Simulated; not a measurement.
# Preparing AcCl3 (P6_3/m) as a host crystal, part 2 of 2

Aim: the runs on the perfect crystal AcCl3 (P6_3/m) that a defect calculation needs first.

Plane-wave PAW DFT, PBEsol; single point of the host's primitive cell on a dense mesh (the session's first sound run).

So far: Set-up; Primitive cell on a dense mesh; Self-consistent run; Defect free supercell relaxed from its symmetric sites.

### 5. Defect free supercell relaxed from displaced atoms

This step: plane-wave PAW DFT, PBEsol; relaxation of the defect-free supercell from random displacements, a test of the host's stability.

pristine.rattled/input.yaml

```yaml
crystal:
  lattice:
    - [11.405467051, 6.5849495292, 0.0]
    - [-11.4054671004, 6.5849494436, 0.0]
    - [0.0, 0.0, 8.9940462931]
  atoms:
    - { symbol: Ac, position: [0.0, 0.3333333333, 0.375] }
    - { symbol: Ac, position: [0.3333333333, 0.0, 0.375] }
    - { symbol: Ac, position: [0.6666666667, 0.6666666666, 0.375] }
    - { symbol: Ac, position: [0.0, 0.6666666667, 0.125] }
    - { symbol: Ac, position: [0.3333333333, 0.3333333334, 0.125] }
    - { symbol: Ac, position: [0.6666666667, 0.0, 0.125] }
    - { symbol: Cl, position: [0.1024452567, 0.5943464786, 0.375] }
    - { symbol: Cl, position: [0.4357785901, 0.2610131452, 0.375] }
    - { symbol: Cl, position: [0.7691119234, 0.9276798119, 0.375] }
    - { symbol: Cl, position: [0.1747654448, 0.4357785901, 0.125] }
    - { symbol: Cl, position: [0.5080987782, 0.1024452567, 0.125] }
    - { symbol: Cl, position: [0.8414321115, 0.7691119234, 0.125] }
    - { symbol: Cl, position: [0.2308880766, 0.0723201881, 0.125] }
    - { symbol: Cl, position: [0.5642214099, 0.7389868548, 0.125] }
    - { symbol: Cl, position: [0.8975547433, 0.4056535214, 0.125] }
    - { symbol: Cl, position: [0.1585678885, 0.2308880766, 0.375] }
    - { symbol: Cl, position: [0.4919012218, 0.8975547433, 0.375] }
    - { symbol: Cl, position: [0.8252345552, 0.5642214099, 0.375] }
    - { symbol: Cl, position: [0.0723201881, 0.8414321115, 0.375] }
    - { symbol: Cl, position: [0.4056535214, 0.5080987782, 0.375] }
    - { symbol: Cl, position: [0.7389868548, 0.1747654448, 0.375] }
    - { symbol: Cl, position: [0.2610131452, 0.8252345552, 0.125] }
    - { symbol: Cl, position: [0.5943464786, 0.4919012218, 0.125] }
    - { symbol: Cl, position: [0.9276798119, 0.1585678885, 0.125] }
    - { symbol: Ac, position: [0.0, 0.3333333333, 0.875] }
    - { symbol: Ac, position: [0.3333333333, 0.0, 0.875] }
    - { symbol: Ac, position: [0.6666666667, 0.6666666666, 0.875] }
    - { symbol: Ac, position: [0.0, 0.6666666667, 0.625] }
    - { symbol: Ac, position: [0.3333333333, 0.3333333334, 0.625] }
    - { symbol: Ac, position: [0.6666666667, 0.0, 0.625] }
    - { symbol: Cl, position: [0.1024452567, 0.5943464786, 0.875] }
    - { symbol: Cl, position: [0.4357785901, 0.2610131452, 0.875] }
    - { symbol: Cl, position: [0.7691119234, 0.9276798119, 0.875] }
    - { symbol: Cl, position: [0.1747654448, 0.4357785901, 0.625] }
    - { symbol: Cl, position: [0.5080987782, 0.1024452567, 0.625] }
    - { symbol: Cl, position: [0.8414321115, 0.7691119234, 0.625] }
    - { symbol: Cl, position: [0.2308880766, 0.0723201881, 0.625] }
    - { symbol: Cl, position: [0.5642214099, 0.7389868548, 0.625] }
    - { symbol: Cl, position: [0.8975547433, 0.4056535214, 0.625] }
    - { symbol: Cl, position: [0.1585678885, 0.2308880766, 0.875] }
    - { symbol: Cl, position: [0.4919012218, 0.8975547433, 0.875] }
    - { symbol: Cl, position: [0.8252345552, 0.5642214099, 0.875] }
    - { symbol: Cl, position: [0.0723201881, 0.8414321115, 0.875] }
    - { symbol: Cl, position: [0.4056535214, 0.5080987782, 0.875] }
    - { symbol: Cl, position: [0.7389868548, 0.1747654448, 0.875] }
    - { symbol: Cl, position: [0.2610131452, 0.8252345552, 0.625] }
    - { symbol: Cl, position: [0.5943464786, 0.4919012218, 0.625] }
    - { symbol: Cl, position: [0.9276798119, 0.1585678885, 0.625] }
basis:
  ecutwfc: 420
  xc_grid: 2
hamiltonian:
  xc: pbesol
kpoints:
  mp_grid: { grid: [1, 1, 1], shift: [0.25, 0.25, 0.25] }
scf:
  occupations: { method: fermi_dirac, width: 0.01 }
  max_iter: 80
output:
  forces: true
relax:
  f_tol: 0.01
  max_steps: 120
  random_displacement: { amplitude: 0.08, seed: 761 }
checkpoint:
  write: "../pristine.rattled.run"
  compress: false
  write_wavefunctions: false
  write_every: 100000
```

Command:

```sh
$ dft run input.yaml --threads 4 --pin off --max-ram 7536MiB --backend cpu --events-out ev --progress --plain --runs-dir out
```

Numbers of over 12 decimals in the logs are rounded to 6 here.

Log:

```text
[...]
Crystal: 48 atoms, lattice volume = 1350.985 Å³
Basis set: ecut = 420 eV, 26359 PW (Γ), exchange–correlation on 200×200×144 points (8 copies of the dense FFT grid, shifted against one another)
Bands: 303, of which v1, the nominal top of the filled ones, is band 252 counted from 1 (251 counted from 0)
Symmetry: 1 space group operations
k-points: 1
[...]
SCF iter   1: F=—  HF=-228662.874388 eV  |F-HF|=—  |Δ(HF+E_count)|=         —  Δρ=7.33e-2  dr2=2.03e2  ethr=3.10e-3  ⟨swp⟩=18.0  Hψ=2254  notcnv=0
[...]
SCF iter  10: F=-228609.039211 eV  HF=-228609.039211 eV  |F-HF|=9.39e-8  |Δ(HF+E_count)|=   3.10e-6  Δρ=1.21e-6  dr2=2.22e-8  ethr=9.19e-11  ⟨swp⟩=2.0  Hψ=746  notcnv=0
SCF 1 converged in 10 iterations: F = -228609.039211 eV  dr2 = 2.22e-8
[...]
relax step   1: F+E_penalty+E_count = -228609.03921143 eV  Δ(F+E_penalty+E_count) = +0.000e0 eV  max|allowed force component| = 8.610e-1 eV/Å  Δτ_max = 0.0000 Å  (10 SCF iters, dr2 threshold 2.50e-6 eV, accepted)
[... the SCF cycles and remarks between the steps are left out from here to the last step ...]
relax step   2: F+E_penalty+E_count = -228609.27455247 eV  Δ(F+E_penalty+E_count) = -2.353e-1 eV  max|allowed force component| = 1.224e0 eV/Å  Δτ_max = 0.1974 Å  (7 SCF iters, dr2 threshold 4.63e-5 eV, accepted)
relax step   3: F+E_penalty+E_count = -228609.83458730 eV  Δ(F+E_penalty+E_count) = -5.600e-1 eV  max|allowed force component| = 1.959e-2 eV/Å  Δτ_max = 0.1199 Å  (7 SCF iters, dr2 threshold 9.37e-5 eV, accepted)
relax step   4: F+E_penalty+E_count = -228609.83458733 eV  Δ(F+E_penalty+E_count) = -3.452e-8 eV  max|allowed force component| = 1.960e-2 eV/Å  Δτ_max = 0.0000 Å  (2 SCF iters, accepted)
SCF iter   1: F=—  HF=-228609.835694 eV  |F-HF|=—  |Δ(HF+E_count)|=         —  Δρ=2.86e-4  dr2=1.61e-3  ethr=1.21e-5  ⟨swp⟩=4.0  Hψ=436  notcnv=0  defer=45
[...]
SCF iter   5: F=-228609.835553 eV  HF=-228609.835552 eV  |F-HF|=7.54e-7  |Δ(HF+E_count)|=   5.26e-6  Δρ=1.46e-6  dr2=3.09e-8  ethr=1.98e-11  ⟨swp⟩=5.0  Hψ=1071  notcnv=0
SCF 5 converged in 5 iterations: F = -228609.835553 eV  dr2 = 3.09e-8
relax step   5: F+E_penalty+E_count = -228609.83555316 eV  Δ(F+E_penalty+E_count) = -9.658e-4 eV  max|allowed force component| = 1.790e-3 eV/Å  Δτ_max = 0.0074 Å  (5 SCF iters, accepted)
SCF converged after 5 iterations
Free energy (F): -228609.835553 eV
[...]
Internal energy: -228609.835553 eV  (E = F + TS)
E sigma→0 (E₀):  -228609.835553 eV
Fermi energy:    7.466096 eV
[...]
--- Forces (eV/Å), atoms counted from 1 ---
  atom   1  Ac    -0.00007964    -0.00028173     0.00032558
  atom   2  Ac     0.00001837    -0.00123289     0.00048823
  atom   3  Ac     0.00034697    -0.00179025     0.00001112
  atom   4  Ac     0.00060081     0.00123794    -0.00013445
  atom   5  Ac     0.00012571     0.00119965     0.00000980
  atom   6  Ac    -0.00004655     0.00079112    -0.00019734
  atom   7  Cl    -0.00029088     0.00002478     0.00003670
  atom   8  Cl     0.00015651     0.00048348    -0.00016705
  atom   9  Cl     0.00013691    -0.00001200    -0.00015284
  atom  10  Cl    -0.00029970     0.00050414    -0.00013005
  atom  11  Cl     0.00028361    -0.00007122    -0.00062156
  atom  12  Cl     0.00020200     0.00004685     0.00028642
  atom  13  Cl    -0.00009402    -0.00025643    -0.00004934
  atom  14  Cl     0.00011140    -0.00014847    -0.00038262
  atom  15  Cl    -0.00035131     0.00010526    -0.00012391
  atom  16  Cl     0.00019009    -0.00071031     0.00029975
  atom  17  Cl    -0.00010095    -0.00056342     0.00005389
  atom  18  Cl    -0.00044418    -0.00041255     0.00015592
  atom  19  Cl    -0.00002629     0.00021136    -0.00018454
  atom  20  Cl    -0.00038918    -0.00012697     0.00027825
  atom  21  Cl    -0.00015231     0.00004442     0.00026231
  atom  22  Cl     0.00007540    -0.00020501    -0.00005787
  atom  23  Cl     0.00029627     0.00021908     0.00015999
  atom  24  Cl    -0.00011080     0.00052142     0.00003992
  atom  25  Ac    -0.00009958    -0.00020313    -0.00006181
  atom  26  Ac     0.00006864    -0.00117835    -0.00034099
  atom  27  Ac    -0.00006896    -0.00051560     0.00033321
  atom  28  Ac     0.00003043     0.00081635    -0.00014189
  atom  29  Ac    -0.00063749     0.00134899     0.00009814
  atom  30  Ac    -0.00008575     0.00111833     0.00000332
  atom  31  Cl     0.00000050     0.00054936     0.00024523
  atom  32  Cl     0.00035141     0.00034065     0.00060186
  atom  33  Cl     0.00037566     0.00060990     0.00005975
  atom  34  Cl    -0.00017249     0.00059933    -0.00029518
  atom  35  Cl     0.00005885    -0.00024681     0.00012762
  atom  36  Cl    -0.00009689     0.00059924    -0.00022879
  atom  37  Cl     0.00024404    -0.00044174    -0.00034929
  atom  38  Cl    -0.00006235    -0.00068589     0.00029929
  atom  39  Cl    -0.00007035    -0.00064273    -0.00021307
  atom  40  Cl    -0.00007527    -0.00057846     0.00018793
  atom  41  Cl    -0.00038453    -0.00061242     0.00006915
  atom  42  Cl     0.00016105    -0.00029079     0.00006206
  atom  43  Cl     0.00056879    -0.00032010     0.00023061
  atom  44  Cl     0.00040067     0.00002214     0.00011950
  atom  45  Cl    -0.00034990    -0.00014037     0.00010284
  atom  46  Cl    -0.00023555     0.00048491    -0.00020866
  atom  47  Cl     0.00034809    -0.00028254    -0.00030554
  atom  48  Cl    -0.00041558     0.00005315    -0.00060848
  max |Σ_I F_I| component: 1.83e-5 eV/Å
--- Relaxed structure (5 steps of the walk, 5 accepted, 0 SCFs on fresh bases) ---
  F+E_penalty+E_count = -228609.83555316 eV   max|allowed force component| = 1.790e-3 eV/Å
  atoms:
    - { symbol: Ac, position: [-7.490320712733034e-6, 0.333811, 0.375264] }
    - { symbol: Ac, position: [0.333343, 0.000508, 0.375266] }
    - { symbol: Ac, position: [0.666701, 0.667197, 0.375253] }
    - { symbol: Ac, position: [6.285991030696714e-6, 0.667170, 0.125274] }
    - { symbol: Ac, position: [0.333351, 0.333847, 0.125264] }
    - { symbol: Ac, position: [0.666681, 0.000506, 0.125285] }
    - { symbol: Cl, position: [0.102469, 0.594851, 0.375278] }
    - { symbol: Cl, position: [0.435793, 0.261528, 0.375286] }
    - { symbol: Cl, position: [0.769153, 0.928216, 0.375293] }
    - { symbol: Cl, position: [0.174761, 0.436267, 0.125259] }
    - { symbol: Cl, position: [0.508123, 0.102986, 0.125280] }
    - { symbol: Cl, position: [0.841448, 0.769642, 0.125228] }
    - { symbol: Cl, position: [0.230898, 0.072821, 0.125254] }
    - { symbol: Cl, position: [0.564216, 0.739484, 0.125277] }
    - { symbol: Cl, position: [0.897548, 0.406125, 0.125260] }
    - { symbol: Cl, position: [0.158587, 0.231390, 0.375267] }
    - { symbol: Cl, position: [0.491919, 0.898061, 0.375287] }
    - { symbol: Cl, position: [0.825255, 0.564716, 0.375277] }
    - { symbol: Cl, position: [0.072318, 0.841911, 0.375292] }
    - { symbol: Cl, position: [0.405673, 0.508586, 0.375266] }
    - { symbol: Cl, position: [0.738988, 0.175250, 0.375282] }
    - { symbol: Cl, position: [0.261039, 0.825771, 0.125259] }
    - { symbol: Cl, position: [0.594365, 0.492434, 0.125243] }
    - { symbol: Cl, position: [0.927692, 0.159057, 0.125257] }
    - { symbol: Ac, position: [-5.799337771894564e-6, 0.333808, 0.875271] }
    - { symbol: Ac, position: [0.333353, 0.000518, 0.875272] }
    - { symbol: Ac, position: [0.666650, 0.667160, 0.875253] }
    - { symbol: Ac, position: [2.677449030852319e-5, 0.667174, 0.625285] }
    - { symbol: Ac, position: [0.333350, 0.333838, 0.625262] }
    - { symbol: Ac, position: [0.666681, 0.000509, 0.625278] }
    - { symbol: Cl, position: [0.102449, 0.594843, 0.875295] }
    - { symbol: Cl, position: [0.435804, 0.261544, 0.875262] }
    - { symbol: Cl, position: [0.769102, 0.928178, 0.875286] }
    - { symbol: Cl, position: [0.174759, 0.436263, 0.625259] }
    - { symbol: Cl, position: [0.508125, 0.102981, 0.625251] }
    - { symbol: Cl, position: [0.841441, 0.769615, 0.625268] }
    - { symbol: Cl, position: [0.230893, 0.072818, 0.625263] }
    - { symbol: Cl, position: [0.564234, 0.739496, 0.625221] }
    - { symbol: Cl, position: [0.897568, 0.406146, 0.625262] }
    - { symbol: Cl, position: [0.158589, 0.231381, 0.875280] }
    - { symbol: Cl, position: [0.491921, 0.898061, 0.875290] }
    - { symbol: Cl, position: [0.825243, 0.564722, 0.875285] }
    - { symbol: Cl, position: [0.072327, 0.841934, 0.875276] }
    - { symbol: Cl, position: [0.405633, 0.508597, 0.875265] }
    - { symbol: Cl, position: [0.738988, 0.175246, 0.875283] }
    - { symbol: Cl, position: [0.261042, 0.825755, 0.625274] }
    - { symbol: Cl, position: [0.594370, 0.492444, 0.625257] }
    - { symbol: Cl, position: [0.927705, 0.159065, 0.625282] }
```

Wall time 80 s (4 threads of Arm Neoverse V2, shared host); peak memory 3.4 GiB; 5.1 min of CPU time.

Step by step:

```
step  energy less that of the first step (eV)  largest force component (eV/Å)
   1                                   0.0000                          0.8610
   2                                  -0.2353                          1.2243
   3                                  -0.7954                          0.0196
   4                                  -0.7954                          0.0196
   5                                  -0.7963                          0.0018
```

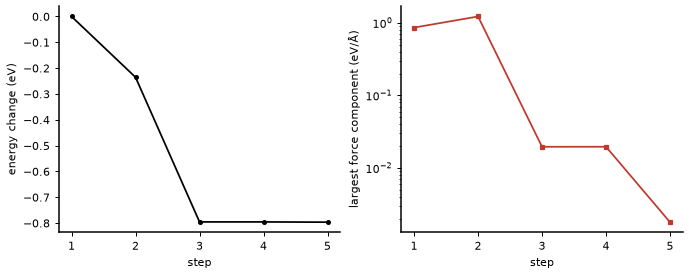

Energy and largest force along the relaxation.

The relaxation ends 17 meV an atom lower than the displaced start, with a largest force component of 0.0018 eV/Å.

### 6. Outcome

```
supercell relaxed in its symmetry less the displaced and relaxed one : 0.000 eV
energy an atom at one point at (¼, ¼, ¼) less that on the dense mesh : 0.000 eV
```

What this shows: Step 5: The energy fell by 0.796 eV from the randomly displaced start; the atoms end within 0.005 Å of the sites as typed, once the mean shift is taken out. The displaced cell ends within 0.01 eV of the symmetric one relaxed in its symmetry, so no lower structure shows in this supercell. All at zero temperature.

[Logs are printed without paths, hosts, clocks, repeated set-up lines and the standing remarks that a program may print on its own settings, such as how far it seeks lower states.]

[Hosts, paths, dates, database ids (printed as entryN), source tags and the programs' standing remarks are cut or masked in the printed files.]

[Runs of the host that timed out are not shown.]

[For some hosts the program warned that the k-mesh of the response run may be too coarse for force constants and the static dielectric constant; such warnings are not always shown.]
